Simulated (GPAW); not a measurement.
# Local fields in the response of GaP

GaP in the cubic space group F4̄3m, a = 5.451 Å. GPAW computed the response with PBE, with local fields in the random-phase approximation (RPA), on a mesh of 11 × 11 × 11 k-points, with Lorentzian lines of 0.30 eV full width, widened afterwards by a Gaussian of 0.44 eV to dampen the ripples of the k-mesh.

The dashed curve comes from the same bands and matrix elements, but takes the inner field as uniform.

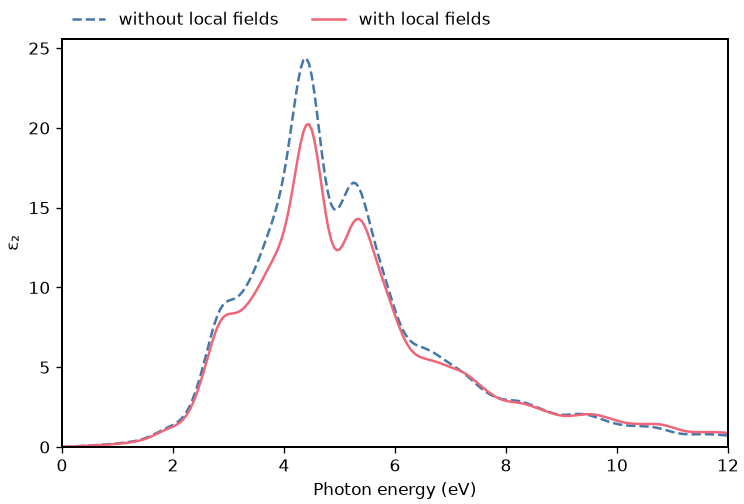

Local fields take the electrons' dielectric constant ε∞ from 10.66 to 9.57, a change of −10.2 %. Over the range shown they shrink the area under ε₂ by 11 %. The tallest peak of ε₂ stays near 4.5 eV while its height goes from 24.4 to 20.2.

Small bumps, above all near the onset, can be left over from the k-mesh. The attraction between electron and hole is left out; it would move strength to lower energies. The smallest gap of all, 1.61 eV on the mesh, is indirect; the weak absorption that sets in there needs phonons and is missing here. PBE as a rule gives too small gaps, so direct absorption probably starts at a higher energy in the real crystal.

Measured cost of this study's runs, whether or not they are used above (GPAW, PBE, GaP, 2 atoms, cutoff 500 eV), all on 1 thread of Arm Neoverse V1, shared host:

| run | k-mesh | local-field cutoff | wall time |
| --- | --- | --- | --- |
| SCF | 7×7×7 | – | 3.8 s |
| states at fixed density | 11×11×11 | – | 55 s |
| dielectric function | 11×11×11 | 60 eV | 5.6 s |

Each time is that of one step. Some steps read the files of earlier runs, which need not all be listed here.
